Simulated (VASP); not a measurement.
# Which axis? Three views of YNiC₂

YNiC₂ (space group Amm2, No. 38); a = 3.545 Å, b = 4.470 Å and c = 5.954 Å. This is the relaxed structure, by rev-vdW-DF2+U in VASP.

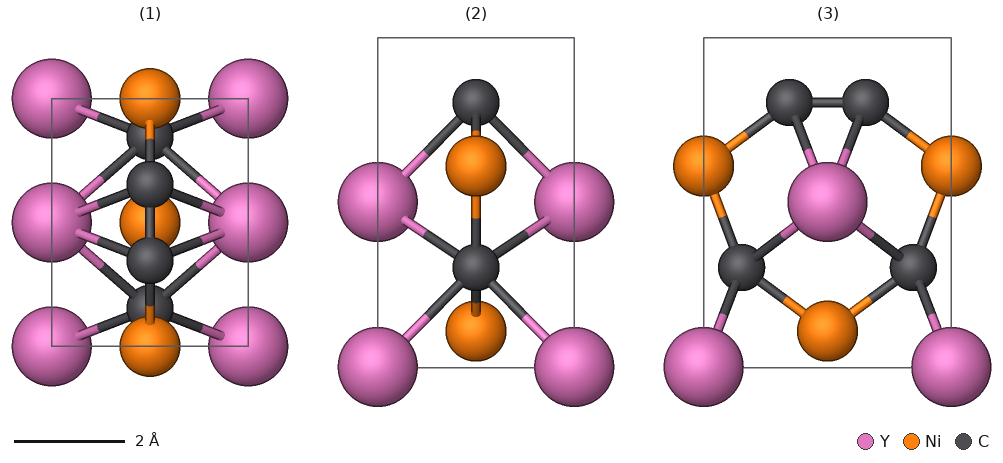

**Panel (1) looks down which axis?** Down c: its outline is spanned by a and b (3.55 by 4.47 Å), which the scale bar confirms.

**Panel (2) looks down which axis?** Down b: its outline is spanned by a and c (3.55 by 5.95 Å), which the scale bar confirms.

**Panel (3) looks down which axis?** Down a: its outline is spanned by b and c (4.47 by 5.95 Å), which the scale bar confirms.

Atoms that lie behind one another merge in such a view: the 13 balls drawn show at 10 places down a, 8 places down b and 13 places down c.

Cost of the run (VASP, cell relaxation, rev-vdW-DF2+U, spin-polarised, YNiC2, 4 atoms, k-mesh 7×8×8, cutoff 520 eV): 9.4 min of wall time on 8 MPI ranks of AMD EPYC 7R43 (Zen 3), shared host.
